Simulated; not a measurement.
# Single-point calculation of KLuO2

The run: single-point calculation of KLuO2 (4 atoms in the cell). Method and program: DFT LDA, scalar-relativistic, plane waves, PAW; levels and slopes on a dense k mesh at the converged density, no spin polarisation.

The structure derives from a Materials Project entry.

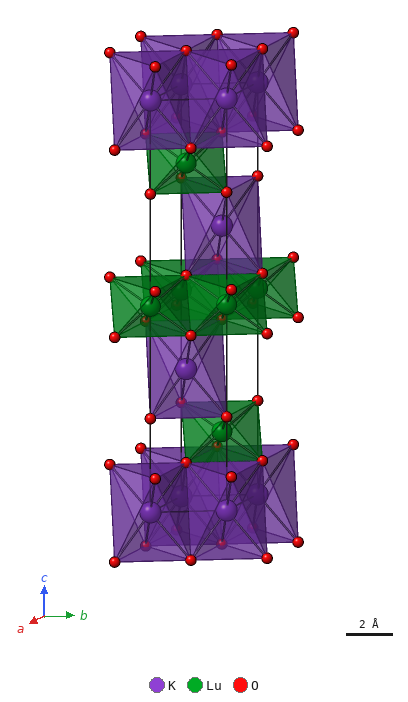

Fig. 1: The structure (polyhedral view of the cell 3 times as large as that of the calculation, set on its symmetry axes, seen slightly off an axis; polyhedra are completed across the faces of the cell). An atom can appear more than once, as a periodic image.

### Input
```yaml
crystal:
  lattice:
    - [1.673743, 0.96633597, 6.16105205]
    - [-1.673743, 0.96633597, 6.16105205]
    - [0.0, -1.93267194, 6.16105205]
  atoms:
    - { symbol: K, position: [0.0, 0.0, 0.0] }
    - { symbol: Lu, position: [0.5, 0.5, 0.5] }
    - { symbol: O, position: [0.22733418, 0.22733418, 0.22733418] }
    - { symbol: O, position: [0.77266582, 0.77266582, 0.77266582] }
basis:
  ecutwfc: 420
kpoints:
  mp_grid: { grid: [18, 18, 18] }
hamiltonian:
  xc: lda
  pseudopotentials: { kind: paw }
scf:
  occupations: { method: gaussian, width: 0.05 }
output:
  forces: true
  eigenvalues: true
  eigenstates:
    nscf_kmesh: { grid: [18, 18, 18] }
    top_band: c6
    de_dk: true
    localisation: true
  stress: true
checkpoint:
  write: ck
  compress: false
  write_wavefunctions: false
  write_every: 100000
```

Run as:
```bash
dft run input.yaml --threads 1 --pin off --max-ram 3072MiB --backend cpu --events-out ev --progress --plain --runs-dir out
```

### Log
```
basis.fft_grid_basis auto: the FFT boxes are laid along the combinations [[1, 0, -1], [0, 1, -1], [0, 0, 1]] of the cell's own vectors, 3.347, 3.347 and 6.457 Å long. The dense box has 24×24×45 points. Along the cell's own vectors, as sized, it would have 45×45×45, 3.52 times as many. Of the 12 symmetry operations that the crystal satisfies within crystal.symmetry.tolerance (time reversal apart; of a slab, those that keep its plane) the dense box along the cell's own vectors carries 12, and the one as laid loses 8 of those. basis.fft_grid_basis: typed keeps the cell's own vectors: state it where this run's energies or levels are differenced outside the engine with another run's, or held beside a run that keeps those vectors.
Engine: dft, aarch64-unknown-linux-gnu
Pseudopotentials: kind: paw
Pseudopotential: K, paw, valence charge 9, recommended cutoff 420 eV (normal), K.paw
Pseudopotential: Lu, paw, valence charge 25, recommended cutoff 420 eV (normal), Lu.paw
Pseudopotential: O, paw, valence charge 6, recommended cutoff 420 eV (normal), O.paw
Functional definition: SPW92
  exchange = slater_x
  correlation = pw_c
Crystal: 4 atoms, lattice volume = 59.789 Å³
Basis set: ecut = 420 eV, 1197 PW (Γ), FFT grids on a1−a3, a2−a3, a3
Bands: 28, of which v1, the nominal top of the filled ones, is band 23 counted from 1 (22 counted from 0)
Symmetry: 12 space group operations
Space group: R-3m (ITA 166), of the structure as read, at distance tolerance 3.9e-5 Å
k-points: 580 of 5832
Non-local potential: K, projectors of the file, l = 0: 3, l = 1: 2, l = 2: 2
Non-local potential: Lu, projectors of the file, l = 0: 3, l = 1: 2, l = 2: 2, l = 3: 3
Non-local potential: O, projectors of the file, l = 0: 2, l = 1: 2, l = 2: 1
PAW form: soft (Blöchl's): semilocal exchange-correlation on the pseudo side does not see the compensation charge
PAW frozen core: K, regenerated for the run's functional, and the local potential with it (the file was generated under x = pbe(κ = 0.804, μ = 0.2195149727645171), c = pbe(β = 0.06672455060314922))
PAW frozen core: Lu, regenerated for the run's functional, and the local potential with it (the file was generated under x = pbe(κ = 0.804, μ = 0.2195149727645171), c = pbe(β = 0.06672455060314922))
PAW frozen core: O, regenerated for the run's functional, and the local potential with it (the file was generated under x = pbe(κ = 0.804, μ = 0.2195149727645171), c = pbe(β = 0.06672455060314922))
PAW one-centre angular grid: K, 110 points (default); XC on 64 Gauss nodes
PAW one-centre angular grid: Lu, 590 points (default); XC on 64 Gauss nodes
PAW one-centre angular grid: O, 110 points (default); XC on 64 Gauss nodes
Initial density: superposition of atomic densities (neutral atoms: chi_scale 0, normalization atom), corrected by the library's trained network
Initial wavefunctions: pseudopotential atomic-orbital guess
Functional: x = slater, c = lda
SCF iter   1: F=—  HF=-17106.307847 eV  |F-HF|=—  |Δ(HF+E_count)|=         —  Δρ=1.77e-2  dr2=1.78e-1  ethr=1.77e-3  ⟨swp⟩=7.9  Hψ=90324  notcnv=0
preconditioner: auto → Resta (q_TF=auto, 2.612 Å⁻¹)  ε∞=5.4  [insulator: Δε(μ)=3.317 eV  Ē_g=15.163 eV  σ=0.050 eV  W_gap=1.00  n_scr=22 (ndim 8)  ℏωp=31.9 eV  f_vac=0.065  D(μ)=0.00/eV (n_scr^D=0)  ε∞_Penn≈5.4]
SCF iter   2: F=—  HF=-17106.264865 eV  |F-HF|=—  |Δ(HF+E_count)|=   4.30e-2  Δρ=5.83e-3  dr2=8.76e-3  ethr=3.86e-4  ⟨swp⟩=3.4  Hψ=38421  notcnv=0  defer=580
SCF iter   3: F=—  HF=-17106.262590 eV  |F-HF|=—  |Δ(HF+E_count)|=   2.28e-3  Δρ=2.44e-3  dr2=2.16e-3  ethr=1.91e-5  ⟨swp⟩=2.2  Hψ=30507  notcnv=0  defer=580
SCF iter   4: F=—  HF=-17106.262574 eV  |F-HF|=—  |Δ(HF+E_count)|=   1.54e-5  Δρ=1.26e-3  dr2=7.73e-4  ethr=4.69e-6  ⟨swp⟩=3.1  Hψ=33889  notcnv=0  defer=580
SCF iter   5: F=—  HF=-17106.261811 eV  |F-HF|=—  |Δ(HF+E_count)|=   7.64e-4  Δρ=2.64e-4  dr2=4.42e-5  ethr=1.68e-6  ⟨swp⟩=3.1  Hψ=33725  notcnv=0  defer=580
SCF iter   6: F=—  HF=-17106.261816 eV  |F-HF|=—  |Δ(HF+E_count)|=   5.76e-6  Δρ=7.01e-5  dr2=4.26e-6  ethr=9.60e-8  ⟨swp⟩=2.3  Hψ=31177  notcnv=0  defer=580
SCF iter   7: F=—  HF=-17106.261816 eV  |F-HF|=—  |Δ(HF+E_count)|=   7.32e-8  Δρ=1.79e-5  dr2=3.10e-7  ethr=9.27e-9  ⟨swp⟩=2.5  Hψ=32564  notcnv=0  defer=580
SCF iter   8: F=—  HF=-17106.261816 eV  |F-HF|=—  |Δ(HF+E_count)|=   9.88e-8  Δρ=8.05e-6  dr2=3.77e-8  ethr=6.74e-10  ⟨swp⟩=2.4  Hψ=29116  notcnv=0  defer=580
SCF iter   9: F=—  HF=-17106.261816 eV  |F-HF|=—  |Δ(HF+E_count)|=   1.19e-8  Δρ=1.60e-6  dr2=1.46e-9  ethr=8.20e-11  ⟨swp⟩=2.2  Hψ=29985  notcnv=0  defer=580
SCF iter  10: F=—  HF=-17106.261816 eV  |F-HF|=—  |Δ(HF+E_count)|=  2.55e-10  Δρ=4.81e-7  dr2=1.35e-10  ethr=3.17e-12  ⟨swp⟩=3.0  Hψ=36422  notcnv=0  defer=580
SCF iter  11: F=—  HF=-17106.261816 eV  |F-HF|=—  |Δ(HF+E_count)|=  4.37e-11  Δρ=2.53e-7  dr2=3.56e-11  ethr=1.00e-12  ⟨swp⟩=2.0  Hψ=23991  notcnv=0  defer=580
SCF iter  12: F=—  HF=-17106.261816 eV  |F-HF|=—  |Δ(HF+E_count)|=    0.00e0  Δρ=1.79e-7  dr2=1.57e-11  ethr=1.00e-12  ⟨swp⟩=14.6  Hψ=128654  notcnv=0
SCF iter  13: F=-17106.261816 eV  HF=-17106.261816 eV  |F-HF|=3.64e-12  |Δ(HF+E_count)|=  7.28e-12  Δρ=5.65e-8  dr2=1.58e-12  ethr=1.00e-12  ⟨swp⟩=7.5  Hψ=97772  notcnv=0
SCF 1 converged in 13 iterations: F = -17106.261816 eV  dr2 = 1.58e-12
  greatest PAW one-centre occupation: 0.998 electrons in one spin orbital (limit 2), on the Lu atom at site 1 (counted from 0), in its partial waves of l = 0
```

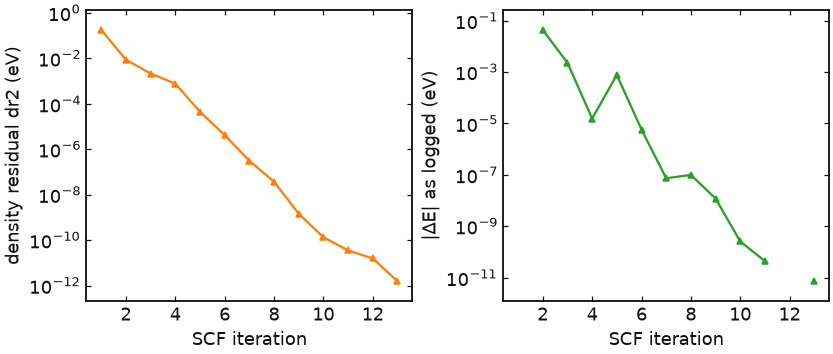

Fig. 2: Convergence of the self-consistent field: density residual dr2 and size of the energy change against the SCF iteration. The residual falls at every step.

```
NSCF: frozen V_eff on 580 k-points
SCF converged after 13 iterations
Free energy (F): -17106.261816 eV
Harris-Foulkes:  -17106.261816 eV  (|F-HF|=3.64e-12)
Internal energy: -17106.261816 eV  (E = F + TS)
E sigma→0 (E₀):  -17106.261816 eV
Fermi energy:    11.319628 eV
--- Per-component energies (eV) ---
  E_band       = -48.722241
  E_kinetic    = 1026.116325
  E_local      = -9200.141506  (includes V_loc(G=0)·N_el)
  E_nonlocal   = 703.336932
  E_hartree    = 3897.031951
  E_xc         = -497.806167
  E_vxc        = -612.399944  (∫ρ·V_xc dr)
  E_paw        = -8173.491222  (= ΣΔE_a)
  E_vpaw       = 240.297093  (= ΣTr[D̂ρ^β])
  E_aug_tail   = 0.004946  (compensation charges beyond the density's cutoff)
  E_ewald      = -4864.083054
  E_core_change = 2.769978  (= ΣΔE_core)
  E_smearing   = -0.000000  (= −TS)
  E_closure    = -0.000000  (closes the sum)
  Σ components = -17106.261816   (vs F -17106.261816, Δ=0.00e0)
--- Forces (eV/Å), atoms counted from 1 ---
  atom   1  K      0.00000000     0.00000000    -0.00000000
  atom   2  Lu    -0.00000000    -0.00000000     0.00000000
  atom   3  O      0.00000000     0.00000000     0.11094199
  atom   4  O      0.00000000    -0.00000000    -0.11094199
  max |Σ_I F_I| component: 1.05e-30 eV/Å
--- Stress (GPa, compression-positive) ---
       -3.006958       0.000000       0.000000
        0.000000      -3.006958       0.000000
        0.000000       0.000000      -3.838039
  P = ⅓ Tr σ = -3.2840 GPa (-32.840 kbar)
--- Band table (eV; the first three rows and the last of 580) ---
  k-point 0: bands = ["-43.5240", "-18.9926", "-14.6661", "-14.0488", "-14.0488", "-6.6401", "-5.6392", "-2.3244", "-2.1956", "-2.1956", "6.1454", "7.1205", "7.1205", "7.3508", "7.3515", "7.3515", "7.7048", "7.7754", "7.7754", "7.8727", "9.3593", "9.5607", "9.5607", "13.0780", "15.1502", "15.7780", "15.7780", "17.1063"]
  k-point 1: bands = ["-43.5229", "-18.9872", "-14.6585", "-14.0794", "-14.0537", "-6.6025", "-5.6511", "-2.3307", "-2.2296", "-2.2033", "6.1917", "7.1110", "7.1323", "7.3361", "7.3552", "7.3648", "7.7084", "7.7756", "7.7792", "7.8805", "9.3555", "9.4361", "9.5267", "13.2185", "15.2315", "15.7185", "15.8557", "17.0892"]
  k-point 2: bands = ["-43.5196", "-18.9716", "-14.6369", "-14.1657", "-14.0676", "-6.4966", "-5.6863", "-2.3516", "-2.3204", "-2.2255", "6.3137", "7.0907", "7.1652", "7.2924", "7.3657", "7.3978", "7.7184", "7.7752", "7.7911", "7.9038", "9.1269", "9.3511", "9.4335", "13.5773", "15.3221", "15.7101", "16.0778", "17.0209"]
  k-point 579: bands = ["-43.5240", "-18.9949", "-14.6560", "-14.0488", "-14.0488", "-6.8102", "-5.4153", "-2.4041", "-2.1960", "-2.1960", "6.6062", "7.0910", "7.1686", "7.1686", "7.3366", "7.3366", "7.7019", "7.7748", "7.7748", "7.8727", "8.8321", "9.4879", "9.4879", "14.1994", "14.8124", "15.9924", "15.9924", "16.6725"]
--- Fermi surface from the table of eigenstates not read: on its mesh, or on one of the eight of every second point, the electrons fill whole bands (an insulator's do; a metal wants a denser output.eigenstates.nscf_kmesh) ---
```

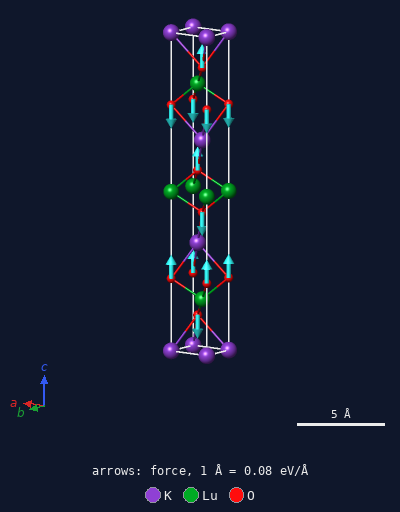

Fig. 3: Forces on the atoms as teal arrows (ball-and-stick view of the cell 3 times as large as that of the calculation, set on its symmetry axes, seen at an oblique angle). The largest act on O3, O4 (0.11 eV/Å). Atoms are counted from 1 in the order of the input and aren't labelled in the picture. The geometry is not a stationary point of this energy.

### Summary

| quantity | value |
| --- | --- |
| outcome | converged |
| space group (tolerance 0.01 Å) | R-3m (166) |
| electrons treated | 46 |
| free energy | −17106.2618 eV |
| Fermi energy | 11.320 eV |
| gap on the k-point mesh | 3.52 eV |
| pressure | −3.28 GPa |
| largest force (length of the vector) | 0.111 eV/Å |
| hardware | 1 thread of Arm Neoverse N1, 98 GiB of memory available, shared host |
| wall time | 4.1 min |
| peak memory | 0.85 GiB |
